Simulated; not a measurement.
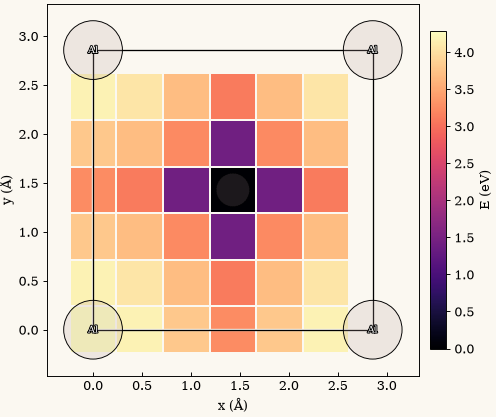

Energy landscape of C on an Al(100) slab cut from the Fm-3m phase, its upper half relaxed before the scan (3 atoms of substrate and one adsorbate in a 1 × 1 cell). C is moved over the surface cell; relaxed at each place: the height of the adsorbate's atoms; substrate rigid; the origin of the map has the adsorbate above Al3. Places are given modulo a cell vector. The map is drawn in real space over the plane of the surface. The grid has 6 × 6 points; 10 points were computed and 26 follow by symmetry. All energies are given in eV relative to the lowest grid point. At some places the adsorbate sinks to or below the level of the top layer. With one adsorbate in each 1 × 1 cell, its nearest image is 2.9 Å away, so neighbouring adsorbates interact. Level of theory: DFT PBE, scalar-relativistic, plane waves, PAW. Settings: cutoff 420 eV, k-mesh 9×9×1, gaussian smearing 0.1 eV, no spin polarisation.

Drawn: one coloured cell a grid point, labelled circles for the atoms of the top layer and small ones for the second layer, the outline of one cell of the plane. 

### What does the map say about the system?

The lowest grid point is at a place at or below the level of the top layer, (3/6, 3/6) of the cell vectors. The highest grid point, the top site over a surface Al atom, (0/6, 0/6) of the cell vectors, lies 4.28 eV above the lowest. At the lowest point the adsorbate has 5 Al at 2.02 Å as nearest neighbours, at the highest 1 Al at 1.96 Å. Its relaxed height above the top atom is −0.08 Å at the lowest and 1.96 Å at the highest point.

The values on the grid:

```tsv
second ↓, first →	0/6	1/6	2/6	3/6	4/6	5/6
5/6	4.17	4.06	3.68	3.11	3.68	4.06
4/6	3.79	3.68	3.24	1.41	3.24	3.68
3/6	3.26	3.11	1.41	0.00	1.41	3.11
2/6	3.79	3.68	3.24	1.41	3.24	3.68
1/6	4.17	4.06	3.68	3.11	3.68	4.06
0/6	4.28	4.17	3.79	3.26	3.79	4.17
```

The whole map (10 points run) took 3.8 min on 1 thread of Arm Neoverse V1 (shared host).

PAW datasets: the set soft_1.
